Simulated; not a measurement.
# Cs2AgF4: spectral function in the small cell's zone, part 3 of 3

How much of the parent's band structure survives the superstructure in Cs2AgF4? Spin–orbit coupling is left out of the bands unless a step names it.

DFT, LDA, plane-wave PAW, default files, scalar-relativistic.

So far. Step 2 (Effective bands): At this lattice the functional leaves a pressure of -3.5 GPa, which narrows the bands against the functional's own equilibrium. At the Fermi level the DOS is 11.24 states/eV a cell, and on the broadened curves Ag 4d holds 51 % of the total there. Step 3 (The averaged parent cell): At this lattice the functional leaves a pressure of -4.2 GPa, which narrows the bands against the functional's own equilibrium.

## (4) Other settings

This step: DFT, LDA, plane-wave PAW, default files, scalar-relativistic; changed: kpoints.mp_grid.grid = [5, 5, 5], magnetization = {"spin_polarized": true}.

System of this step: Cs2AgF4. The structure is orthorhombic, space group Cmce (No. 64). Conventional cell: a = 14.291 Å, b = 6.435 Å, c = 6.434 Å, α = 90.00°, β = 90.00°, γ = 90.00°. Nearest to Cs lie 9 F at 2.96 to 3.22 Å. Ag has 6 F at 2.11 to 2.44 Å nearest. F has 2 Ag at 2.11 to 2.44 Å and 4 Cs at 3.06 to 3.07 Å nearest. F has 1 Ag at 2.13 Å and 5 Cs at 2.96 to 3.22 Å nearest. Farther neighbours and most contacts between anions are not listed.

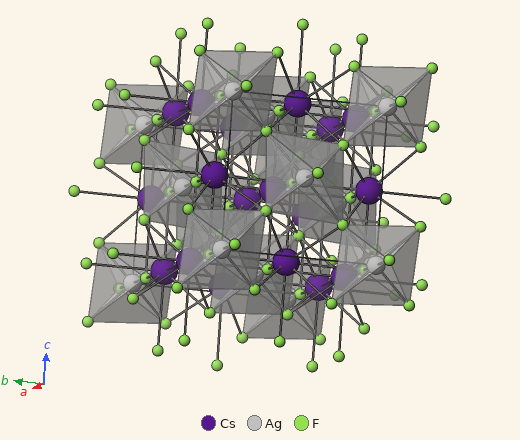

The cell of this step (caesium purple, silver light grey, fluorine green). Some periodic images of atoms are drawn too.

Some settings are changed to see whether the read-outs move.

input.yaml reads:

```yaml
crystal:
  lattice:
    - [7.1452857828, -3.2173932966, 0.0]
    - [7.1452857828, 3.2173932966, 0.0]
    - [0.0, 0.0, 6.43448755]
  atoms:
    - { symbol: Cs, position: [0.35663692, 0.35663692, 0.0], spin: 0.2 }
    - { symbol: Cs, position: [0.14336308, 0.14336308, 0.5], spin: 0.2 }
    - { symbol: Cs, position: [0.64336308, 0.64336308, 0.0], spin: 0.2 }
    - { symbol: Cs, position: [0.85663692, 0.85663692, 0.5], spin: 0.2 }
    - { symbol: Ag, position: [0.0, 0.0, 0.0], spin: 0.2 }
    - { symbol: Ag, position: [0.5, 0.5, 0.5], spin: 0.2 }
    - { symbol: F, position: [0.26745477, 0.73254523, 0.73072047], spin: 0.2 }
    - { symbol: F, position: [0.76745477, 0.23254523, 0.76927953], spin: 0.2 }
    - { symbol: F, position: [0.23254523, 0.76745477, 0.23072047], spin: 0.2 }
    - { symbol: F, position: [0.73254523, 0.26745477, 0.26927953], spin: 0.2 }
    - { symbol: F, position: [0.14936085, 0.14936085, 0.0], spin: 0.2 }
    - { symbol: F, position: [0.35063915, 0.35063915, 0.5], spin: 0.2 }
    - { symbol: F, position: [0.85063915, 0.85063915, 0.0], spin: 0.2 }
    - { symbol: F, position: [0.64936085, 0.64936085, 0.5], spin: 0.2 }
kpoints:
  mp_grid: { grid: [5, 5, 5] }
scf:
  occupations: { method: fermi_dirac, width: 0.02 }
  n_extra_bands: 16
hamiltonian:
  xc: lda
  pseudopotentials: { kind: paw }
output:
  forces: true
  stress: true
  eigenstates:
    kpoints:
      - [0.0, 0.0, 0.0]
      - [2.0e-06, -2.0e-06, -0.16666267]
      - [4.0e-06, -4.0e-06, -0.33332533]
      - [6.0e-06, -6.0e-06, -0.499988]
      - [8.0e-06, -8.0e-06, 0.33334933]
      - [1.0e-05, -1.0e-05, 0.16668667]
      # [... 14 more points ...]
      - [-0.33149975, 0.33149975, -0.3369705]
      - [-0.275333, 0.275333, -0.449294]
    e_range: [-12.0, 8.0]
    unfold: { supercell_matrix: [[0, 1, 0], [1, 0, 0], [-1, -1, -2]] }
magnetization:
  spin_polarized: true
```

On the command line:

```
dft run input.yaml --threads 4 --pin off --max-ram 10240MiB --backend cpu --events-out ev --progress --plain --runs-dir out
```

Numbers of over 12 decimals in the logs are rounded to 6 here.

Log:

```text
[...]
Crystal: 14 atoms, lattice volume = 295.847 Å³
Basis set: ecut = 420 eV, 5741 PW (Γ)
Bands: 81, of which v1, the nominal top of the filled ones, is band 65 counted from 1 (64 counted from 0)
Symmetry: 8 space group operations
[...]
k-points: 27 of 125
[...]
Starting moments: Σ|m| = 2.8 μB on 14 of 14 sites
[...]
SCF iter   1: F=—  HF=-43316.721532 eV  |F-HF|=—  |Δ(HF+E_count)|=         —  Δρ=1.04e-1 (↑1.04e-1 ↓9.79e-2)  dr2=1.05e2  dr2_m=1.62e-1  M=0.925 μB ∫|m|=1.139 μB  β_m=0.30  ethr=3.10e-3  ⟨swp⟩=7.9  Hψ=18665  notcnv=0  defer=24
[...]
spin=Collinear: Kerker preconditioning applied to the charge; magnetization (m = ρ↑ − ρ↓) channel mixes plain (no charge-response kernel on spin).
SCF iter   2: F=—  HF=-43296.393159 eV  |F-HF|=—  |Δ(HF+E_count)|=    2.03e1  Δρ=2.82e-2 (↑2.82e-2 ↓2.42e-2)  dr2=1.15e1  dr2_m=1.34e-1  M=0.979 μB ∫|m|=1.137 μB  β_m=0.30  ethr=3.10e-3  ⟨swp⟩=3.9  Hψ=10350  notcnv=0  defer=570
[...]
SCF iter  11: F=—  HF=-43292.920475 eV  |F-HF|=—  |Δ(HF+E_count)|=   4.47e-3  Δρ=2.54e-3 (↑2.54e-3 ↓2.46e-3)  dr2=2.74e-4  dr2_m=1.69e-2  M=1.923 μB ∫|m|=2.014 μB  β_m=0.30  ethr=1.20e-6  ⟨swp⟩=2.0  Hψ=7177  notcnv=0  defer=450
[...]
spin-set hold released at iteration 11 (site moments contracting): the magnetisation degrees of freedom join the quasi-Newton model from the next iteration; the mixer history was flushed
SCF iter  12: F=—  HF=-43292.922977 eV  |F-HF|=—  |Δ(HF+E_count)|=   2.50e-3  Δρ=1.89e-3 (↑1.89e-3 ↓1.88e-3)  dr2=1.77e-4  dr2_m=9.61e-3  M=1.930 μB ∫|m|=2.026 μB  β_m=0.65  ethr=2.11e-7  ⟨swp⟩=2.0  Hψ=7323  notcnv=0  defer=450
[...]
SCF iter  19: F=-43292.926460 eV  HF=-43292.926461 eV  |F-HF|=7.21e-8  |Δ(HF+E_count)|=   7.54e-8  Δρ=2.30e-6 (↑2.30e-6 ↓2.09e-6)  dr2=8.24e-8  dr2_m=1.49e-9  M=1.971 μB ∫|m|=2.085 μB  ethr=7.69e-11  ⟨swp⟩=13.2  Hψ=20912  notcnv=0
SCF 1 converged in 19 iterations: F = -43292.926460 eV  dr2 = 8.24e-8
[...]
SCF converged after 19 iterations
Magnetization: 1.9710 μB (65.9855 up, 64.0145 down)
Absolute magnetization: 2.0836 μB (∫|ρ↑−ρ↓|, with the PAW one-centre terms)
[...]
Per-site moments (μB) at R_I (Å): [(0.00170554, 1.221864), (0.00170554, 1.221864), (0.00170554, 1.221864), (0.00170554, 1.221864), (0.512805, 0.869494), (0.512805, 0.869494), (0.112339, 0.869494), (0.112339, 0.869494), (0.112339, 0.869494), (0.112339, 0.869494), (0.107295, 0.880461), (0.107295, 0.880461), (0.107295, 0.880461), (0.107295, 0.880461)]
Free energy (F): -43292.926460 eV
[...]
Internal energy: -43292.924501 eV  (E = F + TS)
E sigma→0 (E₀):  -43292.925481 eV
Entropy (-TS):   -0.001959 eV (-0.140 meV/atom)
Fermi energy:    5.017166 eV
[...]
--- Forces (eV/Å), atoms counted from 1 ---
  atom   1  Cs     0.15731952     0.00000000    -0.00000000
  atom   2  Cs    -0.15731952    -0.00000000    -0.00000000
  atom   3  Cs    -0.15731952    -0.00000000     0.00000000
  atom   4  Cs     0.15731952     0.00000000    -0.00000000
  atom   5  Ag     0.00000000     0.00000000     0.00000000
  atom   6  Ag     0.00000000     0.00000000    -0.00000000
  atom   7  F      0.00000000    -0.06864502    -0.06047931
  atom   8  F     -0.00000000    -0.06864502     0.06047931
  atom   9  F      0.00000000     0.06864502    -0.06047931
  atom  10  F      0.00000000     0.06864502     0.06047931
  atom  11  F     -0.16045750     0.00000000     0.00000000
  atom  12  F      0.16045750     0.00000000     0.00000000
  atom  13  F      0.16045750     0.00000000     0.00000000
  atom  14  F     -0.16045750     0.00000000     0.00000000
  max |Σ_I F_I| component: 4.16e-17 eV/Å
--- Stress (GPa, compression-positive) ---
       -3.710510       0.000000       0.000000
        0.000000      -3.248561       0.000000
        0.000000       0.000000      -3.243141
  P = ⅓ Tr σ = -3.4007 GPa (-34.007 kbar)
--- Band table (eV; the first three rows and the last of 54) ---
  k-point 0 ↑: bands = [... 61 lower, 3.2601, 3.3038, 3.5863, 4.6888, 5.0077, 8.0749, 9.9718, 10.1539, ... 12 higher]
  k-point 1 ↑: bands = [... 61 lower, 3.2063, 3.2704, 3.7089, 4.6412, 4.8356, 8.3777, 10.1155, 10.2812, ... 12 higher]
  k-point 2 ↑: bands = [... 61 lower, 3.1891, 3.3791, 3.8128, 4.5061, 4.5179, 9.1331, 9.9967, 10.5450, ... 12 higher]
  k-point 26 ↓: bands = [... 61 lower, 3.3496, 3.4726, 3.9710, 5.0879, 5.2632, 9.9504, 10.2802, 10.2994, ... 12 higher]
```

Elapsed: 64 s, on 4 threads of Arm Neoverse V1, shared host; peak memory 1.4 GiB.

Numbers from this step:

```
free energy             : -43292.9265 eV
energy at zero smearing : -43292.9255 eV
smearing term TS        : 0.001959 eV
Fermi energy            : 5.017 eV
gap by band count       : 0.07389 eV
magnetization           : 1.971 μB
absolute magnetization  : 2.084 μB
pressure                : -3.401 GPa
```

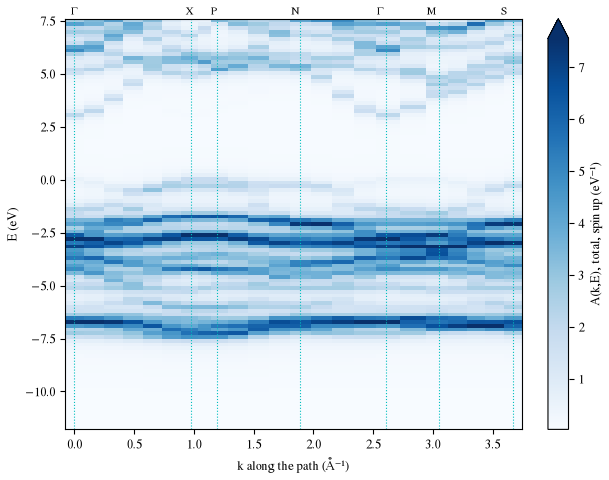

A(k,E), total, spin up over k along the path and E. Zero: Fermi level.

Peaks of A(k,E) at the labelled points: for each region the eleven nearest the zero at most, each over 6 % of that point's highest, and the highest may be left out; weight and spread sum the levels within three half widths or 0.3 eV, so near peaks share levels. Peaks of the spectral function, the first 40 of 66 rows:

| point | weight on | E (eV) | A (1/eV) | weight near the peak | rms spread of levels (eV) |
| --- | --- | --- | --- | --- | --- |
| Γ | total | -5.04 | 3.274 | 1.986 | 0.18 |
| Γ | total | -4.68 | 3.903 | 3.541 | 0.309 |
| Γ | total | -4.02 | 9.925 | 7.702 | 0.225 |
| Γ | total | -3.5 | 10.48 | 8.983 | 0.236 |
| Γ | total | -3.08 | 12.86 | 13.39 | 0.292 |
| Γ | total | -2.7 | 15.33 | 13.21 | 0.257 |
| Γ | total | -2 | 7.883 | 5.871 | 0.217 |
| Γ | total | -1.46 | 3.774 | 3.975 | 0.324 |
| Γ | total | -1.04 | 2.751 | 1.816 | 0.205 |
| Γ | total | 3.08 | 4.054 | 1.927 | 0.029 |
| Γ | total | 5.14 | 4.534 | 2.01 | 0.078 |
| X | total | -5.2 | 3.572 | 2.829 | 0.276 |
| X | total | -4.88 | 3.536 | 2.014 | 0.161 |
| X | total | -4.08 | 10.49 | 6.412 | 0.146 |
| X | total | -3.58 | 6.456 | 4.644 | 0.253 |
| X | total | -2.64 | 15.57 | 9.592 | 0.16 |
| X | total | -1.7 | 9.317 | 6.014 | 0.118 |
| X | total | -0.32 | 2.848 | 1.729 | 0.159 |
| X | total | 0 | 2.896 | 2.681 | 0.242 |
| X | total | 0.24 | 3.124 | 2.462 | 0.21 |
| X | total | 0.5 | 2.4 | 1.689 | 0.14 |
| X | total | 4.96 | 4.769 | 2.05 | 0.031 |
| P | total | -5.02 | 3.569 | 2.052 | 0.162 |
| P | total | -4.7 | 4.018 | 3.45 | 0.299 |
| P | total | -4.18 | 9.909 | 5.861 | 0.112 |
| P | total | -3.54 | 6.508 | 3.674 | 0.154 |
| P | total | -2.64 | 15.88 | 9.651 | 0.162 |
| P | total | -1.72 | 9.412 | 6.009 | 0.115 |
| P | total | -1.58 | 9.286 | 6.009 | 0.115 |
| P | total | -0.32 | 2.848 | 1.736 | 0.159 |
| P | total | 0 | 2.908 | 2.689 | 0.243 |
| P | total | 0.24 | 3.132 | 2.479 | 0.21 |
| P | total | 0.5 | 2.428 | 1.699 | 0.139 |
| N | total | -5.94 | 3.685 | 2 | 0.181 |
| N | total | -5.58 | 3.45 | 2 | 0.181 |
| N | total | -5.08 | 3.732 | 2 | 0.157 |
| N | total | -4.4 | 6.994 | 7 | 0.287 |
| N | total | -3.9 | 10.56 | 7 | 0.155 |
| N | total | -2.92 | 12.2 | 10 | 0.203 |
| N | total | -1.9 | 11.13 | 8 | 0.145 |

Levels are drawn here with a half width of 0.15 eV, so heights of A(k,E) don't compare between steps with other widths.

## (5) Results

```json
{
 "least gap of the main run, on its meshes and path": "under 0.05 eV or none",
 "weight of the stored levels near the edges (6 eV each way at most) held by levels of under half a state": "12 %, in 8.5 levels a point",
 "strongest listed peak within 13 eV of the zero, at 1486.7 eV": "1.8 eV binding, mostly Ag 4d",
 "strongest listed peak within 13 eV of the zero, at 21.2 eV": "6.8 eV binding, mostly Cs 5p",
 "Ag 4d centre of the filled part": "-3.05 eV (9.4 states an atom)"
}
```

In words: In Cs2AgF4, 61 % of the unfolded weight of the stored levels near the edges (6 eV each way at most) lies in levels of weight 0.8 or more, which follow one band of the small cell, and 12 % in levels under 0.5 (counting the strongest levels, 40 or so a point); close or degenerate levels can share a band's weight without a visible splitting, and the cell has no clear gap on its mesh. At 21.2 eV the valence spectrum has its highest listed peaks within 10.8 eV at 1.8 eV (F 2p), 2.8 eV (F 2p) and 6.8 eV (Cs 5p). At 1486.7 eV the valence spectrum has its highest listed peaks within 13 eV at 1.8 eV (Ag 4d), 3.9 eV (Ag 4d) and 6.8 eV (Cs 5p). The shell named is the one with most of the intensity, cross sections included, not always the one with most states there. In the main run, from 1486.7 eV towards hard X-rays the Cs 5s share grows by 14 points, as its cross section falls more slowly with photon energy than those of the shells it gains on. The run has no spin polarisation and ends without a clear gap; magnetic or distorted states weren't searched for. The structure comes from a computed Materials Project entry, not from a measurement. The step 'wide' ends with a net moment of 1.97 μB a cell where the main run has none. Spin–orbit coupling is left out, which matters for the heavy atoms here. The small cell is a construct: the lattice that results if the sites told apart by the superstructure are taken as alike. No such crystal need exist. Point labels of the unfolded spectra are those of the small cell's ideal zone; band tables of other cells use their own zones, and a strained cell shifts the points a little. In an ordered cell, fractional weights come from the new period, which folds the small cell's bands onto each other and mixes them.

[Logs are printed without paths, hosts, clocks, repeated set-up lines and the standing remarks that a program may print on its own settings, such as how far it seeks lower states.]

[Hosts, paths, dates, database ids (printed as entryN), source tags and the programs' standing remarks are cut or masked in the printed files.]

[Maps of the electrostatic potential energy from the program leave out the sawtooth potential of an applied field or a dipole correction, so their vacuum need not be flat; work functions include it.]
